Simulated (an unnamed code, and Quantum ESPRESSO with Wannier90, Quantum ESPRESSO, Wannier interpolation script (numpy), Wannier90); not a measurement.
## Ge2Mo: Hall conductivities by two programs

The same cell of Ge2Mo goes through two programs. Which numbers are robust?

Main program and level: unnamed code, and Quantum ESPRESSO with Wannier90; PBEsol, plane waves, spinors with spin–orbit coupling; Wannier interpolation.

## (1) Set-up

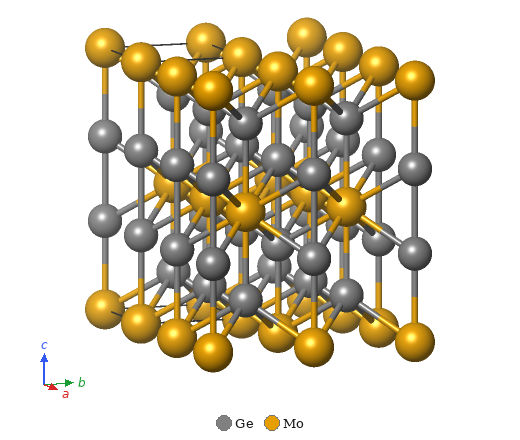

The cell as given, slightly off an axis (germanium grey, molybdenum orange). 3×2×1 cells are drawn. This picture shows the conventional cell, with its axes. Some periodic images of atoms are drawn too.

The cell is taken from the Materials Project. The cell comes from a database of computed structures and need not be a phase that has been made.

## (2) The state with spin–orbit coupling, the unnamed code

A spin Hall current needs spin–orbit coupling here, so the states are spinors from the start. The run fixes the density and the energy scale for the windows of the Wannier step. A path through the zone is solved too, as a test for the model.

input.yaml

```yaml
crystal:
  lattice:
    - [-1.6600964644, 1.6600964644, 4.0931896642]
    - [1.6600964644, -1.6600964644, 4.0931896642]
    - [1.6600964644, 1.6600964644, -4.0931896642]
  atoms:
    - { symbol: Ge, position: [0.66167429, 0.66167429, 0.0] }
    - { symbol: Ge, position: [0.33832571, 0.33832571, 0.0] }
    - { symbol: Mo, position: [0.0, 0.0, 0.0] }
kpoints:
  mp_grid: { grid: [9, 9, 9] }
  band_path:
    path:
      - [0.0, 0.0, 0.0]
      - [0.0, 0.0, 0.5]
      - [0.25, 0.25, 0.25]
      - [0.0, 0.5, 0.0]
      - [0.0, 0.0, 0.0]
      - [0.5, 0.5, -0.5]
    npoints: 15
scf:
  occupations: { method: fermi_dirac, width: 0.05 }
  n_extra_bands: 22
  max_iter: 120
hamiltonian:
  xc: pbesol
magnetization:
  noncollinear: true
  spin_orbit: true
output:
  write_bands: true
  eigenvalues: true
checkpoint:
  write: ck
```

The run is started by

```sh
> dft run input.yaml --threads 4 --pin off --max-ram 9216MiB --backend cpu --events-out ev --progress --plain --runs-dir out
```

Numbers of over 12 decimals in the logs are rounded to 6 here.

Output:

```text
[...]
k-point 0: bands = [... 38 lower, 14.6431, 14.6431, 17.3024, 17.3024, 19.6394, 19.6394, 20.4043, 20.4043, ... 18 higher]
  k-point 1: bands = [... 38 lower, 15.4263, 15.4263, 16.1907, 16.1907, 18.5402, 18.5402, 19.9232, 19.9232, ... 18 higher]
  k-point 2: bands = [... 38 lower, 14.6320, 14.6320, 15.7198, 15.7198, 18.5261, 18.5261, 20.0415, 20.0415, ... 18 higher]
  k-point 74: bands = [... 38 lower, 16.1267, 16.1267, 16.4600, 16.4600, 16.6433, 16.6433, 17.9834, 17.9834, ... 18 higher]
[key lines of the parts left out:]
SCF converged after 9 iterations
Magnetization: |M| = 0.0000 μB,  M = (+0.0000, +0.0000, +0.0000) μB
Free energy (F): -13406.517612 eV
Fermi energy:    16.867983 eV
```

It took 17 s on 4 threads of Arm Neoverse V2, shared host; peak memory 0.73 GiB; 65 s of CPU time.

Read from the output:

```yaml
fermi_energy: 16.87 eV
```

The run, held to time reversal, converged; its Fermi energy lies at 16.87 eV on this program's zero.

## (3) Overlaps and projections

Hall sums need up to millions of k-points, far too many to solve directly. Wannier functions carry the Hamiltonian from a coarse mesh to any point. States in the frozen window are kept exactly on the mesh, and the wide outer window gives the s and p orbitals states to project on.

Trial orbitals: Ge 4s, Ge 4p, Mo 5s, Mo 5p and Mo 4d (34 spinor functions). The windows are counted from the Fermi energy of the run before: outer to 40.8 eV above it, frozen to 3.0 eV.

input.yaml, the sections that differ from step 2:

```yaml
kpoints:
  mp_grid: { grid: [9, 9, 9] }
checkpoint:
  read: ck
output:
  wannier:
    kmesh: [6, 6, 6]
    projections:
      - { species: Ge, l: s, shell: 4 }
      - { species: Ge, l: p, shell: 4 }
      - { species: Mo, l: s, shell: 5 }
      - { species: Mo, l: p, shell: 5 }
      - { species: Mo, l: d, shell: 4 }
    seedname: w
    disentanglement:
      window: [3.22, 57.7]
      frozen_window: [3.22, 19.87]
      conv_tol: 1.0e-07
      mix: 1.0
    minimise: true
    conv_tol: 1.0e-05
    max_iter: 1500
    write_tb: true
# crystal, scf, hamiltonian, magnetization: as in step 2
```

Output:

```text
[...]
Mo: the file doesn't list 5p, so it is added from the neutral free atom; the dataset's partial waves leave at most 2.4e-3 of an orbital's norm unspanned inside its sphere
[...]
Crystal: 3 atoms, lattice volume = 45.122 Å³
Basis set: ecut = 420 eV, 897 PW (Γ), FFT grids on a1+a3, a2+a3, a3
[...]
WARN: <dir> 278 periodic images of 262 elements of H(R) lie 4.88e-4 to 1.95e-3 Å beyond their element's nearest image, near the 9.77e-4 Å window within which an element is shared among its images; whether they share it moves the interpolated H(k) by 1.2e-2 eV (Frobenius norm, root mean square over the Brillouin zone); at the model's own mesh points H(k) does not change
[key lines of the parts left out:]
SCF converged after 3 iterations
Magnetization: |M| = 0.0000 μB,  M = (+0.0000, +0.0000, +0.0000) μB
Free energy (F): -13406.517612 eV
Fermi energy:    16.867978 eV
```

The job ended after 1.8 min (4 threads; peak memory 2 GiB; 5.9 min of CPU time).

Read from the output:

```yaml
gauge_invariant_spread: 31.41 Å²
total_spread: 39.55 Å²
line_searches_of_the_spread: 112
subspace_iterations: 172
mean_miss_of_frozen_states_between_mesh_points: 0.01024 eV
```

The run warns that some states missed the solver's threshold; the test on the path below shows whether that reached the model.

## (4) Sums over the zone

Now the model is summed over the zone. Several meshes show the convergence; the finer ones use the symmetry of the state to skip equivalent points.

A script picks the subspace from the projections, lowers the spread by a short descent, and takes spin and orbital operators from the orthonormalised projections. Pairs of states closer than 0.02 eV are damped in the spin and orbital sums (the key broadening serves the optics alone). Meshes are rounded to multiples of the Wannier mesh, and the results are averaged over the point group, which imposes its zeros and equalities. The tops of the windows are set anew from the energies on the Wannier mesh. The key l_leaves_out drops the listed p shells from the orbital operator. 

berry.in

```
seed = w
model = projections
fermi_energy = 16.86798
temperature = 100
threads = 4
electrons = 14
meshes = 24 24 24  48 48 48  72 72 72
reduce_mesh = true
outer_window = 3.22 57.00
frozen_window = 3.22 19.87
subspace_iterations = 15
spread_steps = 150
start = atomic
l_leaves_out = 6  # p shells of the metals
broadening = 0.1
bands_file = bands.tsv
path = 0 0 0  -0 0 0.5  0.25 0.25 0.25  -0 0.5 0  0 0 0  0.5 0.5 -0.5
check_window = 1.5
```

The run is started by

```sh
> python berry.py berry.in
```

Output:

```text
Wannier interpolation of Berry-phase quantities

 bands 124, functions 34, k-points 216 (6 6 6), neighbours 10
 states in the outer window: 80 to 94; frozen: 16 to 20
 subspace: Omega_I = 31.5215 A^2 after 15 iterations; least singular value of the projections 9.63e-02; spread descent 150 steps; share on the trial orbitals 0.9862
 total spread 40.9393 A^2
   n      centre (A)                     spread (A^2)
   1    0.2458    0.3317    5.8680     1.0013
   2    0.3588   -0.3024    5.7528     1.0824
   3    0.2645    0.3243    2.3233     1.0121
   4    0.3655   -0.2952    2.4128     1.0652
   5    0.0567    0.0752    4.8154     0.9238
   6    0.0810   -0.0700    4.8442     0.9725
[...]
sums are averaged over 32 operations of the point group (16 with time reversal)
 Fermi level of the model for 14 electrons at 100 K: 16.8930 eV (+25 meV from the typed one)

 bands on the path within 1.5 eV of the Fermi level: miss against the run's own, r.m.s. 11.2 meV, largest 49 meV (512 levels)
 model ready after 83 s

 anomalous Hall conductivity at the Fermi level (S/cm)
   mesh            T = 0: yz          zx          xy    |  T: yz          zx          xy       seconds   points summed
   24   24   24          0.0         0.0         0.0  |         0.0         0.0         0.0       8.3     13824
   48   48   48          0.0         0.0         0.0  |         0.0         0.0         0.0       7.9     12744
   72   72   72          0.0         0.0         0.0  |         0.0         0.0         0.0      20.8     35208
 mesh 24 24 24: spin Hall z:xy x:yz y:zx    -108.3       1.7      -3.4; orbital    1409.8    1817.3    1966.8; Nernst   0.000   0.000   0.000
 mesh 48 48 48: spin Hall z:xy x:yz y:zx    -112.2       2.6      -5.2; orbital    1418.2    1816.8    1960.9; Nernst   0.000   0.000   0.000
 mesh 72 72 72: spin Hall z:xy x:yz y:zx    -112.1       2.4      -5.1; orbital    1419.4    1816.9    1959.5; Nernst   0.000   0.000   0.000
 largest part removed by the averaging on the shifted mesh 24 24 24 (noise of model and mesh): ahc 8, shc 2, ohc 7

 at the Fermi level, T = 100 K: states below 14.000, density of states 0.621 /eV a cell
[...]
plasma energies xx yy zz (eV):    2.314    2.314    2.858
[...]
spin Hall conductivity ((hbar/e) S/cm); rows current, columns field
   x         0.0        0.0        0.0
             0.0        0.0        2.4
             0.0        5.1        0.0
   y         0.0        0.0       -2.4
             0.0        0.0        0.0
            -5.1        0.0        0.0
   z         0.0     -112.1        0.0
           112.1        0.0        0.0
             0.0        0.0        0.0
 orbital (atom-centred) Hall conductivity ((hbar/e) S/cm); rows current, columns field
   x         0.0        0.0        0.0
             0.0        0.0     1816.9
             0.0    -1959.5        0.0
   y         0.0        0.0    -1816.9
             0.0        0.0        0.0
          1959.5        0.0        0.0
   z         0.0     1419.4        0.0
         -1419.4        0.0        0.0
             0.0        0.0        0.0
[...]
done after 120 s
```

The job ended after 2 min (4 threads; peak memory 2.4 GiB; 4 min of CPU time).

Counting electrons on the dense mesh moves the Fermi energy by +25 meV from the typed one; the mesh and smearing of the self-consistent run and the miss of the model all enter. All sums of the script use the moved value.

The model follows the run's bands within 1.5 eV of the Fermi energy to 11 meV r.m.s. and 49 meV at worst, inside the 50 and 400 meV that were set as limits.

On the meshes from coarse to fine the spin Hall component z:xy at 100 K reads -108, -112 and -112 (hbar/e) S/cm. The last step changes it by under 1 %, so at the Fermi energy the sum has settled for this model.

T = 100 K, mesh [72, 72, 72]. Table of spin Hall conductivity by shift of the Fermi energy, zero at the neutral filling; values in (hbar/e) S/cm:

```
shift of the Fermi energy (eV)   z:xy   x:yz   y:zx
                         -1.50   -276   -505   -463
                         -1.25   -190   -180   -183
                         -1.00   -151   -182   -189
                         -0.75   -123   -127   -104
                         -0.50  -78.5  -25.8  -38.5
                         -0.25   -139    -20  -11.7
                          0.00   -112   2.40  -5.10
                          0.25  -86.1     28   10.2
                          0.50  -61.8   54.9   34.3
                          0.75  -13.2     13   17.7
                          1.00   -172    174    169
                          1.25   -222    120    165
                          1.50   -182    340    417
```

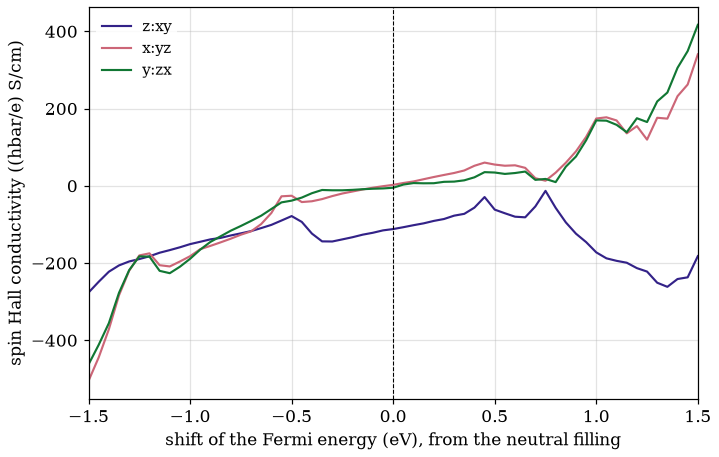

Spin Hall conductivity, plotted against shift of the Fermi energy.

## (5) Self-consistent run, Quantum ESPRESSO

The second program starts from the same cell.

scf.in

```
&control
  calculation = 'scf', prefix = 'w', outdir = './tmp', pseudo_dir = './pseudo'
/
&system
  ibrav = 0, nat = 3, ntyp = 2
  ecutwfc = 68
  occupations = 'smearing', smearing = 'fd', degauss = 0.003675
  nbnd = 65
  noncolin = .true., lspinorb = .true.
/
&electrons
  conv_thr = 1e-09, mixing_beta = 0.4, mixing_mode = 'plain', electron_maxstep = 100
/
CELL_PARAMETERS angstrom
 -1.66009646 1.66009646 4.09318966
 1.66009646 -1.66009646 4.09318966
 1.66009646 1.66009646 -4.09318966
ATOMIC_SPECIES
 Ge 1.0 Ge.upf
 Mo 1.0 Mo.upf
ATOMIC_POSITIONS crystal
 Ge 0.66167429 0.66167429 0.00000000
 Ge 0.33832571 0.33832571 0.00000000
 Mo 0.00000000 0.00000000 0.00000000
K_POINTS automatic
 9 9 9 0 0 0
```

The run is started by

```sh
> OMP_NUM_THREADS=1 mpirun -n 4 pw.x -nk 4 -in scf.in > scf.out
```

Output:

```text
[excerpt: banner, timings and solver notes left out]
Program PWSCF v.7.5 starts
     bravais-lattice index     =            0
     lattice parameter (alat)  =       8.9170  a.u.
     unit-cell volume          =     304.4985 (a.u.)^3
     number of atoms/cell      =            3
     number of atomic types    =            2
     number of electrons       =        42.00
     number of Kohn-Sham states=           65
[...]
Called by electrons:
     Called by c_bands:
     Called by *egterg:
     Called by h_psi:
     General routines
     Parallel routines
=------------------------------------------------------------------------------=
   JOB DONE.
=------------------------------------------------------------------------------=
=------------------------------------------------------------------------------=
   JOB DONE.
=------------------------------------------------------------------------------=
[key lines of the parts left out:]
!    total energy              =    -497.33679137 Ry
the Fermi energy is    17.9454 ev
convergence has been achieved in   9 iterations
```

Numbers from this step:

```
Fermi energy : 17.95 eV
```

The run, held to time reversal, converged; its Fermi energy lies at 17.95 eV on this program's zero.

## (6) States on the Wannier mesh

This interface needs every point of a uniform mesh, without symmetry, and many empty states for the outer window.

nscf.in

```
&control
  calculation = 'nscf', prefix = 'w', outdir = './tmp', pseudo_dir = './pseudo', verbosity = 'low'
/
&system
  ibrav = 0, nat = 3, ntyp = 2
  ecutwfc = 68
  occupations = 'smearing', smearing = 'fd', degauss = 0.003675
  nbnd = 98
  noncolin = .true., lspinorb = .true.
  nosym = .true., noinv = .true.
/
&electrons
  conv_thr = 1e-09, mixing_beta = 0.4, mixing_mode = 'plain', electron_maxstep = 100, diago_full_acc = .true.
/
CELL_PARAMETERS angstrom
 -1.66009646 1.66009646 4.09318966
 1.66009646 -1.66009646 4.09318966
 1.66009646 1.66009646 -4.09318966
ATOMIC_SPECIES
 Ge 1.0 Ge.upf
 Mo 1.0 Mo.upf
ATOMIC_POSITIONS crystal
 Ge 0.66167429 0.66167429 0.00000000
 Ge 0.33832571 0.33832571 0.00000000
 Mo 0.00000000 0.00000000 0.00000000
K_POINTS crystal
216
 0.0000000000 0.0000000000 0.0000000000 0.00462963
 0.0000000000 0.0000000000 0.1666666667 0.00462963
 0.0000000000 0.0000000000 0.3333333333 0.00462963
 ... (the rest of the uniform mesh)
```

The run is started by

```sh
> OMP_NUM_THREADS=1 mpirun -n 4 pw.x -nk 4 -in nscf.in > nscf.out
```

Output:

```text
[excerpt: banner, timings and solver notes left out]
[banner, memory and clock lines left out]
     bravais-lattice index     =            0
     lattice parameter (alat)  =       8.9170  a.u.
     unit-cell volume          =     304.4985 (a.u.)^3
     number of atoms/cell      =            3
     number of atomic types    =            2
     number of electrons       =        42.00
     number of Kohn-Sham states=           98
     kinetic-energy cutoff     =      68.0000  Ry
     charge density cutoff     =     272.0000  Ry
[...]
Dense  grid:    23077 G-vectors     FFT dimensions: (  48,  48,  48)
     The potential is recalculated from file :
     ./tmp/w.save/charge-density
     Starting wfcs are   56 randomized atomic wfcs +   42 random wfcs
     Band Structure Calculation
     End of band structure calculation
     Number of k-points >= 100: set verbosity='high' to print the bands.
     the Fermi energy is    17.9445 ev
     (compare with:    17.9454 eV, computed in scf)
     XML data file, pseudopotentials, collected wavefunctions
```

## (7) The interface to Wannier90

Overlaps between neighbouring points give spreads and the position operator; the spin matrices serve the spin current.

pw2wan.in

```
&inputpp
  outdir = './tmp', prefix = 'w', seedname = 'w'
  write_mmn = .true., write_amn = .true., write_spn = .true., spn_formatted = .true.
/
```

The run is started by

```sh
> OMP_NUM_THREADS=1 mpirun -n 4 pw2wannier90.x -in pw2wan.in > pw2wannier90.out
```

Output:

```text
[excerpt: banner, timings and solver notes left out]
[banner, memory and clock lines left out]
     Reading nscf_save data
     ./tmp/w.save/
     IMPORTANT: XC functional enforced from input :
     Exchange-correlation= PBESOL
                           (   1   4  10   8   0   0   0)
     Any further DFT definition will be discarded
     Please, verify this is what you really want
     Reading collected, re-writing distributed wavefunctions
      Spin CASE ( non-collinear )
  Wannier mode is: standalone
  -----------------
  *** Reading nnkp
  -----------------
[...]
-0.000000   -0.000000    1.147920  1  1  1    1.000000
[... cut ...]
  *** Compute  A projections
  Number of local k points =      216
  AMN calculated
  ---------------
  *** Compute  M
  ---------------
  Number of local k points =      216
  MMN calculated
  ------------------
  *** Compute  Spin
  ------------------
  Number of local k points =      216
  SPIN calculated
  *** Orbital terms are not computed
  *** SHC terms are not computed
  ----------------
  *** Write bands
  ----------------
  *** Plot info is not printed
  *** Parity info is not printed
  ------------
  *** Stop pp
  ------------
     Internal routines:
     Internal routines:
```

## (8) Wannier90

The subspace is chosen for smoothness across the zone with the frozen states kept; with no localisation steps the functions are the projections of the trial orbitals on that subspace.

w.win

```
num_wann = 34
num_bands = 70
exclude_bands = 1-28
dis_win_max = 48.14
dis_froz_max = 20.95
dis_num_iter = 100
dis_conv_tol = 1e-7
dis_mix_ratio = 0.8
num_iter = 0
conv_tol = 1e-6
conv_window = 4
num_print_cycles = 50
guiding_centres = true
spinors = true
spn_formatted = true
write_u_matrices = true
begin projections
f=0.661674,0.661674,0.000000:s;p
f=0.338326,0.338326,0.000000:s;p
f=0.000000,0.000000,0.000000:s;p;d
end projections
begin unit_cell_cart
ang
 -1.66009646 1.66009646 4.09318966
 1.66009646 -1.66009646 4.09318966
 1.66009646 1.66009646 -4.09318966
end unit_cell_cart
begin atoms_frac
Ge 0.66167429 0.66167429 0.00000000
Ge 0.33832571 0.33832571 0.00000000
Mo 0.00000000 0.00000000 0.00000000
end atoms_frac
mp_grid = 6 6 6
begin kpoints
 0.0000000000 0.0000000000 0.0000000000
 0.0000000000 0.0000000000 0.1666666667
 0.0000000000 0.0000000000 0.3333333333
 ... (the rest of the uniform mesh)
end kpoints
```

The run is started by

```sh
> OMP_NUM_THREADS=1 mpirun -n 4 wannier90.x w > wannier90.out
```

Output:

```text
[excerpt: banners, tables of k-points and intermediate centres left out]
                                    SYSTEM
                                    ------
                              Lattice Vectors (Ang)
                    a_1    -1.660096   1.660096   4.093190
                    a_2     1.660096  -1.660096   4.093190
                    a_3     1.660096   1.660096  -4.093190
                   Unit Cell Volume:      45.12202  (Ang^3)
                        Reciprocal-Space Vectors (Ang^-1)
                    b_1     0.000000   1.892416   0.767517
[...]
 All done: wannier90 exiting
```

Hardware: 4 MPI ranks.

Wannier90's subspace iteration was stopped at its cap, which is common practice; the check of the interpolation is the first test of the model.

Numbers from this step:

- gauge-invariant spread: 34.33 Å²
- diagonal spread: 0.002779 Å²
- off-diagonal spread: 25.31 Å²
- total spread: 59.64 Å²

Interpolated by postw90 (geninterp) along a path through the zone, the model misses the run's bands near the Fermi energy by 5.4 meV r.m.s. (20 meV at most).

(Part 1 of 2 ends here.)

[Logs and program files are shortened in this print: banners, set-up blocks, solver, clock and traceback lines can be left out without a mark of their own.]

[Logs are printed without paths, hosts, clocks, repeated set-up lines and the standing remarks that a program may print on its own settings, such as how far it seeks lower states.]

[Hosts, paths, dates, database ids (printed as entryN), source tags and the programs' standing remarks are cut or masked in the printed files.]

[Where a cell is said to come from a database of computed structures, the database is the Materials Project.]

[Lattice constants of own cells that a recipe calls measured were typed without a cited source.]
